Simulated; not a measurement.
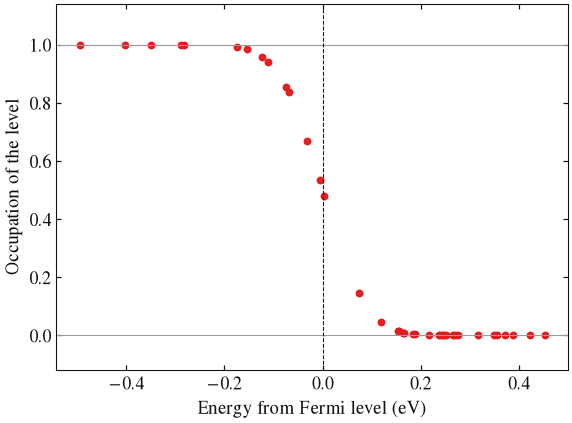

Occupations of the one-electron levels of the k mesh against their energy, from a run on TiAg, space group P4/nmm (No. 129), 4 atoms in the cell, with the program.

Name the smearing function and its width.

Gaussian smearing with a width of 0.1 eV. The occupations stay between 0 and 1 and die off fast, as an error function; the slope at the Fermi level is 1/(√π × width).

Timing: the run behind this (4 atoms in its input) needed 52 s of wall time on one thread of Arm Neoverse V2. The host was shared, so the time is rough. The program was a development build.
